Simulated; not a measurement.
# GaN: band gap against volume

GaN, hexagonal, space group P6₃mc (No. 186), a = 3.183 Å and c = 5.184 Å. The volume was set and the cell shape and atoms relaxed; bands by the unnamed code with r²SCAN. The gap is that between the band edges, searched over the whole zone.

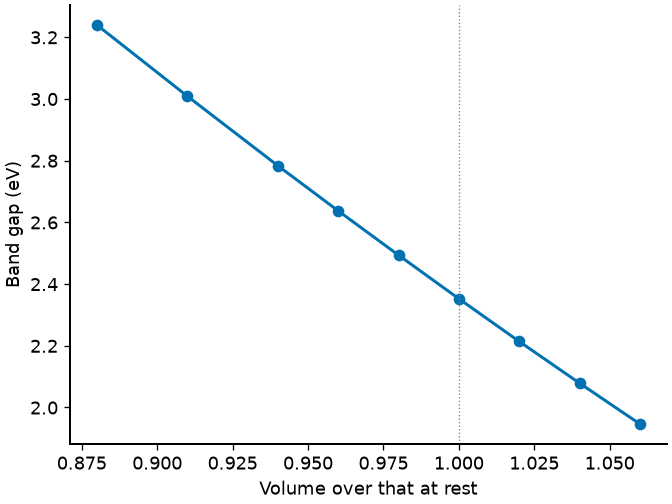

Around the cell at rest the gap narrows as the crystal expands: dE_g/d(ln V) is −7.0 eV, or 36 meV/GPa. The gap is direct, at Γ, at every volume shown. Gaps from r²SCAN tend to fall short of measured ones.

Values given without a source come from calculations.

Measured cost of this study's runs, whether or not they are used above (unnamed code, r2SCAN, GaN, 4 atoms, cutoff 600 eV), all on 4 threads of Intel Xeon at 2.50GHz (Skylake/Cascade Lake), shared host:

| run | k-mesh | dense mesh | runs | wall time |
| --- | --- | --- | --- | --- |
| SCF | 6×6×4 | – | 1 | 7.2 s |
| cell relaxation | 9×9×4 | – | 11 | 23 to 53 s each |
| SCF, dense-mesh levels and bands, from a saved state | 9×9×4 | 18×18×8 | 9 | 21 to 30 s each |
| SCF and states at listed k-points, from a saved state | 9×9×4 | – | 9 | 14 to 17 s each |

Each time is that of one step. Some steps read the files of earlier runs, which need not all be listed here.
